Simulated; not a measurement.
# Electron bands of CsCl

CsCl, cubic, space group Pm3̄m (No. 221); a = 4.123 Å. These bands were calculated with the PBEsol functional (a plane-wave cutoff of 420 eV and 6 × 6 × 6 k-points). Dots are the computed points. Zero is the top of the valence band.

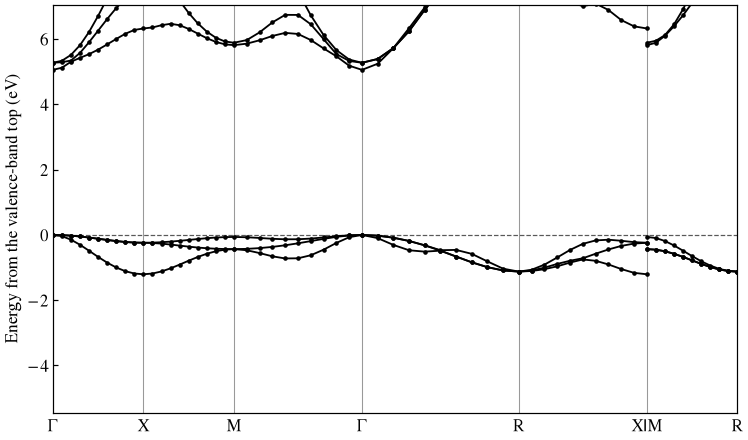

Both band edges lie at Γ on this path. The smallest gap on the path, 5.06 eV, is a vertical one to within 0.01 eV. The uppermost set of filled bands, three in number, spans 1.2 eV on these lines. PBEsol as a rule gives too small a gap, so the measured one is probably larger. Spin–orbit coupling isn't included.

```
point  highest filled (eV)  lowest empty (eV)  difference (eV)
    Γ                 0.00               5.06             5.06
    X                −0.24               6.33             6.57
    M                −0.06               5.82             5.88
    R                −1.12               8.42             9.55
```

Some of these levels lie outside the frame of the plot.

Measured cost: 5.7 s on 4 threads of Arm Neoverse V2, shared host (SCF, optical response and bands, PBEsol, CsCl, 2 atoms, k-mesh 6×6×6, cutoff 420 eV, dense mesh 8×8×8).
